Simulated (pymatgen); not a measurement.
# KMnO₂: X-ray and neutron lines compared

KMnO₂ (space group P2/c, No. 13), with a = 6.577 Å, b = 2.946 Å, c = 6.372 Å and β = 113.8° (computed by DFT). The two patterns below are simulations from the same structure, for Mo Kα radiation (0.7107 Å) and neutrons of 1 Å (without magnetic scattering). The axis Q = 4π sin θ/λ doesn’t depend on the wavelength, so lines of the same planes stand at the same place.

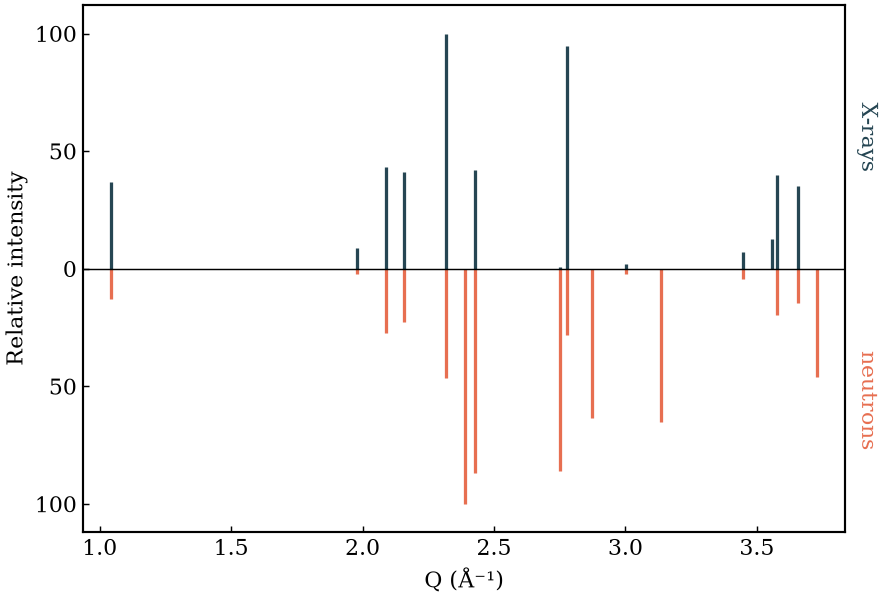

In the range that both cover, (202̄) (d = 2.711 Å) is the strongest line with X-rays and (011) (d = 2.629 Å) with neutrons. (102) goes from 1 % with X-rays to 86 % with neutrons. (111) goes from 95 % with X-rays to 28 % with neutrons. X-rays scatter from electrons, so Mn with 25 of them outweighs O with 8, and the atoms' scattering falls off towards high Q. Neutrons scatter from nuclei, without such a fall-off, and with scattering lengths that have nothing to do with the number of electrons: −3.7 fm for Mn, 3.7 fm for K and 5.8 fm for O. The negative sign of Mn means a phase opposite to that of the other nuclei. The X-ray pattern was computed with B factors of 0.9 to 1.4 Å², the neutron pattern with the atoms at rest. Both patterns are scaled to their strongest line in the range shown; lines under about 0.5 % are missing. The structure is taken as given: this run doesn't tell whether it is the form that the compound takes at room conditions.

What the underlying runs cost (pymatgen, KMnO2), all on 1 thread of Arm Neoverse V1, shared host:

| run | wall time |
| --- | --- |
| X-ray powder pattern | 1.4 s |
| neutron powder pattern | 1.4 s |
